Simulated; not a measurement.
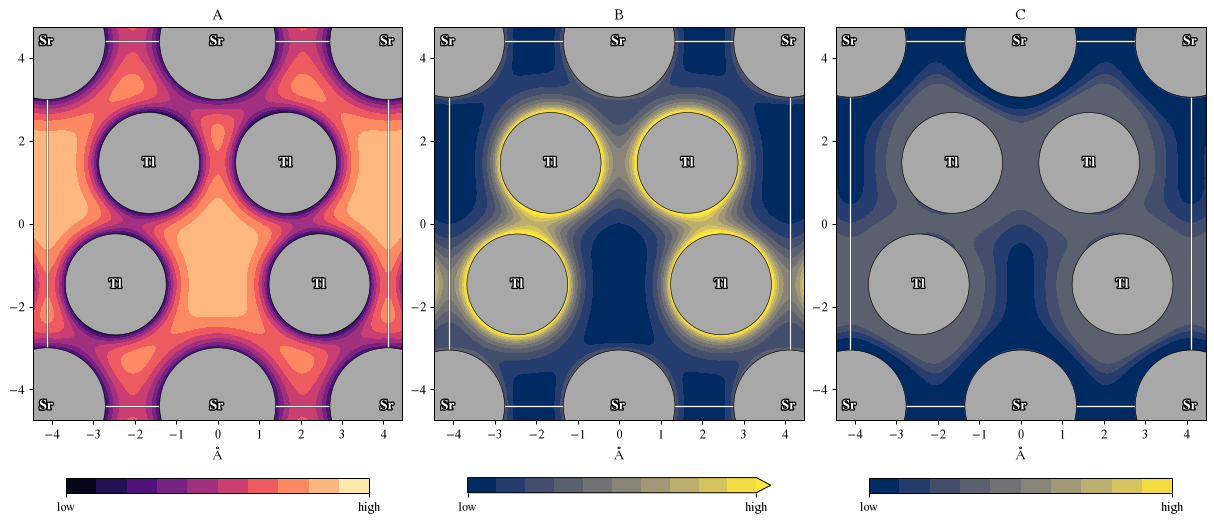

SrTl₂: 3 fields on the (110) plane of the conventional cell, with unlabelled colour scales. Grey discs cover the atomic cores.

Space group P6₃/mmc.

Level of theory: DFT r2SCAN, scalar-relativistic, plane waves, PAW.

Question: The panels show electron localisation function, electrostatic potential energy of an electron and valence pseudo-density in some order. Assign them.

Answer: Panel A: electrostatic potential energy of an electron (low next to the atoms, rising into the space between them). Panel B: valence pseudo-density. Panel C: electron localisation function. From the grid: Tl–Tl (3.04 Å): ρ at the midpoint is about 0.24 e/Å³; the ELF is about 0.35 at the midpoint: no localised pair shows between them. Sr–Tl (3.36 Å): ρ at the midpoint is about 0.11 e/Å³; the ELF is about 0.15 at the midpoint and 0.05 at its lowest between the atoms; no shared electron pair shows on this line.

Time and hardware: the r2SCAN relaxation behind this (6 atoms in its input) took 2 min (wall time) on one thread of virtual AMD Turin (Zen 5), with a peak memory of 1.4 GiB. The host was shared with other jobs. The program was a development build.
